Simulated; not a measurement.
## Geometry relaxation, with input and output: Al₂O₃ (part 1 of 3)

- system: Al₂O₃ (5 atoms in the cell)
- method: DFT PBE+D3(BJ), scalar-relativistic, plane waves, PAW, PAW set soft_1, no spin polarisation

The structure derives from a Materials Project entry. Figures and captions count atoms from 1; the log counts them from 0 in places.

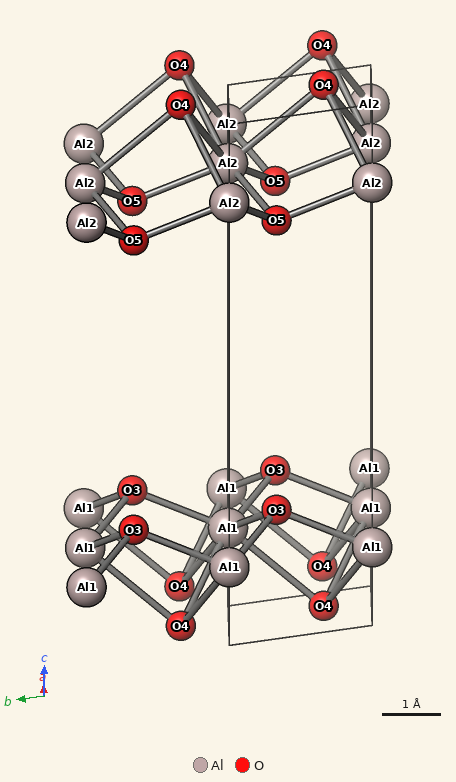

**Figure 1.** The starting structure (ball-and-stick view of the cell of the calculation, repeated 2 × 2 × 1, seen at an oblique angle; atoms are numbered from 1 in the order of the input). Near neighbours in the crystal (not all of them lie inside the picture): Al has 6 O at 1.80 to 2.18 Å; O has 3 Al at 1.80 Å; O has 6 Al at 2.18 Å.

### Input
```yaml
crystal:
  lattice:
    - [2.8843249483, 0.0, 0.0]
    - [-1.4421624742, 2.497898678, 0.0]
    - [0.0, 0.0, 9.33675446]
  atoms:
    - { symbol: Al, position: [0.0, 0.0, 0.14999233] }
    - { symbol: Al, position: [0.0, 0.0, 0.85000767] }
    - { symbol: O, position: [0.33333333, 0.66666667, 0.22231692] }
    - { symbol: O, position: [0.66666667, 0.33333333, 0.0] }
    - { symbol: O, position: [0.33333333, 0.66666667, 0.77768308] }
basis:
  ecutwfc: 520.0
kpoints:
  mp_grid: { grid: [9, 9, 4] }
hamiltonian:
  xc: pbe
  pseudopotentials: { kind: paw, paw: { folder: soft_1 } }
  dispersion: d3bj
scf:
  occupations: { method: gaussian, width: 0.02 }
output:
  forces: true
  stress: true
  eigenvalues: true
relax:
  adjacent_minimum: "off"
  f_tol: 0.005
  max_steps: 80
  cell: { stress_tol: 0.05 }
```

Launched with:
```bash
dft run input.yaml --threads 1 --pin off --max-ram 2048MiB --backend cpu --events-out ev --progress --plain --runs-dir out
```

### Output
```
Engine: dft, aarch64-unknown-linux-gnu
Pseudopotentials: kind: paw
Pseudopotential: Al, paw, valence charge 3, recommended cutoff 420 eV (normal), [file]
Pseudopotential: O, paw, valence charge 6, recommended cutoff 420 eV (normal), [file]
Functional definition: PBE
  parameter kappa = 0.804
  parameter beta = 0.06672455060314922
  exchange = pbe_x(kappa = kappa, mu = beta*pi^2/3)
  correlation = pbe_c(beta = beta)
Crystal: 5 atoms, lattice volume = 67.269 Å³
Basis set: ecut = 520 eV, 1811 PW (Γ), exchange–correlation on 48×48×144 points (8 copies of the dense FFT grid, shifted against one another)
Bands: 17, of which v1, the nominal top of the filled ones, is band 12 counted from 1 (11 counted from 0)
Symmetry: 12 space group operations
Space group: P-6m2 (ITA 187), of the structure as read, at distance tolerance 4.1e-5 Å
k-points: 36 of 324 (time reversal used)
Non-local potential: Al, projectors of the file, l = 0: 2, l = 1: 2, l = 2: 1
Non-local potential: O, projectors of the file, l = 0: 2, l = 1: 2, l = 2: 1
PAW form: soft (Blöchl's): semilocal exchange-correlation on the pseudo side does not see the compensation charge
PAW one-centre angular grid: Al, 110 points (default); XC on 64 Gauss nodes
PAW one-centre angular grid: O, 110 points (default); XC on 64 Gauss nodes
Initial density: superposition of atomic densities (chi_scale 0.1, normalization cell, long waves kept (reshape's long-wave potential 0.19 eV rms))
Initial wavefunctions: pseudopotential atomic-orbital guess
Functional: x = pbe(κ = 0.804, μ = 0.2195149727645171), c = pbe(β = 0.06672455060314922)
SCF iter   1: F=—  HF=-2786.785625 eV  |F-HF|=—  |Δ(HF+E_count)|=         —  Δρ=1.06e-1  dr2=7.60e0  ethr=3.10e-3  ⟨swp⟩=7.8  Hψ=4251  notcnv=0
preconditioner: auto → none  [insulator: Δε(μ)=6.011 eV  Ē_g=17.159 eV  σ=0.020 eV  W_gap=1.00  n_scr=6 (ndim 8)  ℏωp=22.2 eV  f_vac=0.241  D(μ)=0.00/eV (n_scr^D=0)  ε∞_Penn≈2.7]
SCF iter   2: F=—  HF=-2784.996549 eV  |F-HF|=—  |Δ(HF+E_count)|=    1.79e0  Δρ=6.20e-2  dr2=1.26e0  ethr=3.10e-3  ⟨swp⟩=3.7  Hψ=1909  notcnv=0  defer=36
SCF iter   3: F=—  HF=-2784.673606 eV  |F-HF|=—  |Δ(HF+E_count)|=   3.23e-1  Δρ=1.74e-2  dr2=1.27e-1  ethr=3.10e-3  ⟨swp⟩=2.5  Hψ=1413  notcnv=0  defer=36
SCF iter   4: F=—  HF=-2784.686909 eV  |F-HF|=—  |Δ(HF+E_count)|=   1.33e-2  Δρ=1.19e-2  dr2=9.51e-2  ethr=5.29e-4  ⟨swp⟩=3.6  Hψ=1346  notcnv=0  defer=36
SCF iter   5: F=—  HF=-2784.666028 eV  |F-HF|=—  |Δ(HF+E_count)|=   2.09e-2  Δρ=1.22e-3  dr2=4.46e-4  ethr=3.96e-4  ⟨swp⟩=2.4  Hψ=1149  notcnv=0  defer=36
SCF iter   6: F=—  HF=-2784.666700 eV  |F-HF|=—  |Δ(HF+E_count)|=   6.72e-4  Δρ=6.21e-4  dr2=1.23e-4  ethr=1.86e-6  ⟨swp⟩=2.8  Hψ=1220  notcnv=0  defer=36
SCF iter   7: F=—  HF=-2784.666738 eV  |F-HF|=—  |Δ(HF+E_count)|=   3.85e-5  Δρ=3.97e-4  dr2=5.40e-5  ethr=5.12e-7  ⟨swp⟩=2.2  Hψ=1043  notcnv=0  defer=36
SCF iter   8: F=—  HF=-2784.666715 eV  |F-HF|=—  |Δ(HF+E_count)|=   2.29e-5  Δρ=1.74e-4  dr2=1.03e-5  ethr=2.25e-7  ⟨swp⟩=2.2  Hψ=908  notcnv=0  defer=36
SCF iter   9: F=—  HF=-2784.666712 eV  |F-HF|=—  |Δ(HF+E_count)|=   2.87e-6  Δρ=5.20e-5  dr2=9.14e-7  ethr=4.30e-8  ⟨swp⟩=2.4  Hψ=965  notcnv=0  defer=36
SCF iter  10: F=-2784.666712 eV  HF=-2784.666712 eV  |F-HF|=2.60e-8  |Δ(HF+E_count)|=   2.92e-7  Δρ=9.60e-6  dr2=3.29e-8  ethr=4.17e-10  ⟨swp⟩=11.7  Hψ=3976  notcnv=0
SCF 1 converged in 10 iterations: F = -2784.666712 eV  dr2 = 3.29e-8
  greatest PAW one-centre occupation: 0.861 electrons in one spin orbital (limit 2), on the O atom at site 4 (counted from 0), in its partial waves of l = 0
relax step   1: F+E_penalty+E_count = -2784.66671203 eV  Δ(F+E_penalty+E_count) = +0.000e0 eV  max|allowed force component| = 1.069e-1 eV/Å  Δτ_max = 0.0000 Å  P = -1.751 GPa  Ω = 67.269 Å³  (10 SCF iters, dr2 threshold 1.00e-7 eV, accepted)
Crystal: 5 atoms, lattice volume = 65.938 Å³
Basis set: ecut = 520 eV, 1799 PW (Γ), exchange–correlation on 48×48×144 points (8 copies of the dense FFT grid, shifted against one another)
Initial density: handed on by an earlier stage of this run
Initial wavefunctions: those handed on with the density
iter 1 solved again at ethr=3.52e-5 eV; its pass at ethr=3.10e-3 eV (dr2=8.46e-3 eV) is discarded
SCF iter   1: F=—  HF=-2784.676413 eV  |F-HF|=—  |Δ(HF+E_count)|=         —  Δρ=3.65e-3  dr2=8.96e-3  ethr=3.52e-5  ⟨swp⟩=2.1  Hψ=4520  notcnv=0
preconditioner: auto → none  [insulator: Δε(μ)=4.881 eV  Ē_g=16.020 eV  σ=0.020 eV  W_gap=1.00  n_scr=6 (ndim 8)  ℏωp=22.4 eV  f_vac=0.271  D(μ)=0.00/eV (n_scr^D=0)  ε∞_Penn≈3.0]
SCF iter   2: F=—  HF=-2784.674813 eV  |F-HF|=—  |Δ(HF+E_count)|=   1.60e-3  Δρ=2.28e-3  dr2=2.25e-3  ethr=3.52e-5  ⟨swp⟩=2.8  Hψ=1177  notcnv=0
SCF iter   3: F=—  HF=-2784.674368 eV  |F-HF|=—  |Δ(HF+E_count)|=   4.45e-4  Δρ=9.97e-4  dr2=4.50e-4  ethr=9.36e-6  ⟨swp⟩=2.3  Hψ=1164  notcnv=0
SCF iter   4: F=—  HF=-2784.674357 eV  |F-HF|=—  |Δ(HF+E_count)|=   1.13e-5  Δρ=5.07e-4  dr2=1.13e-4  ethr=1.87e-6  ⟨swp⟩=2.4  Hψ=1230  notcnv=0
SCF iter   5: F=—  HF=-2784.674344 eV  |F-HF|=—  |Δ(HF+E_count)|=   1.31e-5  Δρ=1.20e-4  dr2=2.95e-6  ethr=4.71e-7  ⟨swp⟩=2.0  Hψ=924  notcnv=0
SCF iter   6: F=-2784.674346 eV  HF=-2784.674346 eV  |F-HF|=1.04e-7  |Δ(HF+E_count)|=   2.06e-6  Δρ=2.70e-5  dr2=2.16e-7  ethr=2.08e-9  ⟨swp⟩=8.2  Hψ=3465  notcnv=0
SCF 2 converged in 6 iterations: F = -2784.674346 eV  dr2 = 2.16e-7
relax step   2: F+E_penalty+E_count = -2784.67434605 eV  Δ(F+E_penalty+E_count) = -7.634e-3 eV  max|allowed force component| = 4.686e-2 eV/Å  Δτ_max = 0.0330 Å  P = -1.043 GPa  Ω = 65.938 Å³  energy of the carried Pulay correction = +1.009e-4 eV  (6 SCF iters, dr2 threshold 5.00e-7 eV, accepted)
Crystal: 5 atoms, lattice volume = 61.932 Å³
Basis set: ecut = 520 eV, 1701 PW (Γ), exchange–correlation on 48×48×144 points (8 copies of the dense FFT grid, shifted against one another)
iter 1 solved again at ethr=3.73e-4 eV; its pass at ethr=3.10e-3 eV (dr2=8.94e-2 eV) is discarded
SCF iter   1: F=—  HF=-2784.707666 eV  |F-HF|=—  |Δ(HF+E_count)|=         —  Δρ=1.25e-2  dr2=9.17e-2  ethr=3.73e-4  ⟨swp⟩=2.1  Hψ=4561  notcnv=0
preconditioner: auto → none  [insulator: Δε(μ)=5.056 eV  Ē_g=16.280 eV  σ=0.020 eV  W_gap=1.00  n_scr=6 (ndim 8)  ℏωp=23.1 eV  f_vac=0.231  D(μ)=0.00/eV (n_scr^D=0)  ε∞_Penn≈3.0]
SCF iter   2: F=—  HF=-2784.692958 eV  |F-HF|=—  |Δ(HF+E_count)|=   1.47e-2  Δρ=7.64e-3  dr2=2.27e-2  ethr=3.73e-4  ⟨swp⟩=3.2  Hψ=1243  notcnv=0
SCF iter   3: F=—  HF=-2784.688655 eV  |F-HF|=—  |Δ(HF+E_count)|=   4.30e-3  Δρ=3.33e-3  dr2=4.42e-3  ethr=9.48e-5  ⟨swp⟩=2.9  Hψ=1373  notcnv=0  defer=36
SCF iter   4: F=—  HF=-2784.688858 eV  |F-HF|=—  |Δ(HF+E_count)|=   2.03e-4  Δρ=1.76e-3  dr2=1.32e-3  ethr=1.84e-5  ⟨swp⟩=2.4  Hψ=1100  notcnv=0  defer=36
SCF iter   5: F=—  HF=-2784.688681 eV  |F-HF|=—  |Δ(HF+E_count)|=   1.77e-4  Δρ=3.85e-4  dr2=3.01e-5  ethr=5.52e-6  ⟨swp⟩=2.0  Hψ=1038  notcnv=0  defer=36
SCF iter   6: F=—  HF=-2784.688709 eV  |F-HF|=—  |Δ(HF+E_count)|=   2.80e-5  Δρ=8.11e-5  dr2=2.50e-6  ethr=1.25e-7  ⟨swp⟩=2.2  Hψ=1032  notcnv=0  defer=36
SCF iter   7: F=-2784.688710 eV  HF=-2784.688710 eV  |F-HF|=7.46e-8  |Δ(HF+E_count)|=   7.86e-7  Δρ=1.66e-5  dr2=7.52e-8  ethr=2.08e-9  ⟨swp⟩=11.3  Hψ=3527  notcnv=0
SCF 3 converged in 7 iterations: F = -2784.688710 eV  dr2 = 7.52e-8
  greatest PAW one-centre occupation: 0.862 electrons in one spin orbital (limit 2), on the O atom at site 4 (counted from 0), in its partial waves of l = 0
relax step   3: F+E_penalty+E_count = -2784.68870984 eV  Δ(F+E_penalty+E_count) = -1.436e-2 eV  max|allowed force component| = 1.723e-1 eV/Å  Δτ_max = 0.1052 Å  P = +0.962 GPa  Ω = 61.932 Å³  energy of the carried Pulay correction = +4.173e-4 eV  (7 SCF iters, dr2 threshold 5.00e-7 eV, accepted)
Crystal: 5 atoms, lattice volume = 58.543 Å³
Basis set: ecut = 520 eV, 1579 PW (Γ), exchange–correlation on 48×48×144 points (8 copies of the dense FFT grid, shifted against one another)
iter 1 solved again at ethr=3.95e-4 eV; its pass at ethr=3.10e-3 eV (dr2=9.49e-2 eV) is discarded
SCF iter   1: F=—  HF=-2784.727412 eV  |F-HF|=—  |Δ(HF+E_count)|=         —  Δρ=1.36e-2  dr2=9.73e-2  ethr=3.95e-4  ⟨swp⟩=1.8  Hψ=4442  notcnv=0
preconditioner: auto → none  [insulator: Δε(μ)=5.031 eV  Ē_g=16.354 eV  σ=0.020 eV  W_gap=1.00  n_scr=6 (ndim 8)  ℏωp=23.8 eV  f_vac=0.190  D(μ)=0.00/eV (n_scr^D=0)  ε∞_Penn≈3.1]
SCF iter   2: F=—  HF=-2784.712443 eV  |F-HF|=—  |Δ(HF+E_count)|=   1.50e-2  Δρ=7.83e-3  dr2=2.21e-2  ethr=3.95e-4  ⟨swp⟩=3.2  Hψ=1243  notcnv=0
SCF iter   3: F=—  HF=-2784.709044 eV  |F-HF|=—  |Δ(HF+E_count)|=   3.40e-3  Δρ=3.74e-3  dr2=5.29e-3  ethr=9.20e-5  ⟨swp⟩=3.2  Hψ=1389  notcnv=0  defer=36
SCF iter   4: F=—  HF=-2784.709356 eV  |F-HF|=—  |Δ(HF+E_count)|=   3.12e-4  Δρ=2.01e-3  dr2=1.63e-3  ethr=2.20e-5  ⟨swp⟩=2.2  Hψ=1051  notcnv=0  defer=36
SCF iter   5: F=—  HF=-2784.709162 eV  |F-HF|=—  |Δ(HF+E_count)|=   1.95e-4  Δρ=5.01e-4  dr2=5.83e-5  ethr=6.80e-6  ⟨swp⟩=2.0  Hψ=1037  notcnv=0  defer=36
SCF iter   6: F=—  HF=-2784.709180 eV  |F-HF|=—  |Δ(HF+E_count)|=   1.83e-5  Δρ=1.10e-4  dr2=3.64e-6  ethr=2.43e-7  ⟨swp⟩=2.1  Hψ=937  notcnv=0  defer=36
SCF iter   7: F=-2784.709182 eV  HF=-2784.709182 eV  |F-HF|=1.33e-7  |Δ(HF+E_count)|=   1.92e-6  Δρ=1.79e-5  dr2=8.24e-8  ethr=2.08e-9  ⟨swp⟩=11.2  Hψ=3504  notcnv=0
SCF 4 converged in 7 iterations: F = -2784.709182 eV  dr2 = 8.24e-8
relax step   4: F+E_penalty+E_count = -2784.70918198 eV  Δ(F+E_penalty+E_count) = -2.047e-2 eV  max|allowed force component| = 1.436e-1 eV/Å  Δτ_max = 0.1194 Å  P = +1.570 GPa  Ω = 58.543 Å³  energy of the carried Pulay correction = +7.007e-4 eV  (7 SCF iters, dr2 threshold 5.00e-7 eV, accepted)
Crystal: 5 atoms, lattice volume = 55.323 Å³
Basis set: ecut = 520 eV, 1517 PW (Γ), exchange–correlation on 48×48×144 points (8 copies of the dense FFT grid, shifted against one another)
iter 1 solved again at ethr=4.01e-4 eV; its pass at ethr=3.10e-3 eV (dr2=9.63e-2 eV) is discarded
SCF iter   1: F=—  HF=-2784.752455 eV  |F-HF|=—  |Δ(HF+E_count)|=         —  Δρ=1.41e-2  dr2=9.85e-2  ethr=4.01e-4  ⟨swp⟩=1.2  Hψ=4341  notcnv=0
preconditioner: auto → none  [insulator: Δε(μ)=4.950 eV  Ē_g=16.423 eV  σ=0.020 eV  W_gap=1.00  n_scr=4 (ndim 8)  ℏωp=24.5 eV  f_vac=0.148  D(μ)=0.00/eV (n_scr^D=0)  ε∞_Penn≈3.2]
SCF iter   2: F=—  HF=-2784.738288 eV  |F-HF|=—  |Δ(HF+E_count)|=   1.42e-2  Δρ=8.05e-3  dr2=2.26e-2  ethr=4.01e-4  ⟨swp⟩=3.0  Hψ=1165  notcnv=0
SCF iter   3: F=—  HF=-2784.735158 eV  |F-HF|=—  |Δ(HF+E_count)|=   3.13e-3  Δρ=3.93e-3  dr2=5.53e-3  ethr=9.40e-5  ⟨swp⟩=3.1  Hψ=1377  notcnv=0  defer=36
SCF iter   4: F=—  HF=-2784.735554 eV  |F-HF|=—  |Δ(HF+E_count)|=   3.96e-4  Δρ=2.07e-3  dr2=1.59e-3  ethr=2.31e-5  ⟨swp⟩=2.4  Hψ=1042  notcnv=0  defer=36
SCF iter   5: F=—  HF=-2784.735415 eV  |F-HF|=—  |Δ(HF+E_count)|=   1.39e-4  Δρ=5.21e-4  dr2=5.84e-5  ethr=6.63e-6  ⟨swp⟩=2.0  Hψ=1040  notcnv=0  defer=36
SCF iter   6: F=—  HF=-2784.735434 eV  |F-HF|=—  |Δ(HF+E_count)|=   1.98e-5  Δρ=1.20e-4  dr2=3.81e-6  ethr=2.44e-7  ⟨swp⟩=2.2  Hψ=932  notcnv=0  defer=36
SCF iter   7: F=-2784.735437 eV  HF=-2784.735437 eV  |F-HF|=1.41e-7  |Δ(HF+E_count)|=   2.35e-6  Δρ=1.95e-5  dr2=9.24e-8  ethr=2.08e-9  ⟨swp⟩=10.7  Hψ=3413  notcnv=0
SCF 5 converged in 7 iterations: F = -2784.735437 eV  dr2 = 9.24e-8
relax step   5: F+E_penalty+E_count = -2784.73543699 eV  Δ(F+E_penalty+E_count) = -2.626e-2 eV  max|allowed force component| = 2.013e-1 eV/Å  Δτ_max = 0.1274 Å  P = +1.942 GPa  Ω = 55.323 Å³  energy of the carried Pulay correction = +9.846e-4 eV  (7 SCF iters, dr2 threshold 5.00e-7 eV, accepted)
Crystal: 5 atoms, lattice volume = 52.446 Å³
Basis set: ecut = 520 eV, 1431 PW (Γ), exchange–correlation on 48×48×144 points (8 copies of the dense FFT grid, shifted against one another)
iter 1 solved again at ethr=5.06e-4 eV; its pass at ethr=3.10e-3 eV (dr2=1.21e-1 eV) is discarded
```

Cost: the PBE+D3(BJ) cell relaxation behind this (5 atoms in its input) took 2.6 min on one thread of Arm Neoverse N1, with a peak memory of 0.37 GiB. The host was shared, so the time is rough. The program was a development build.
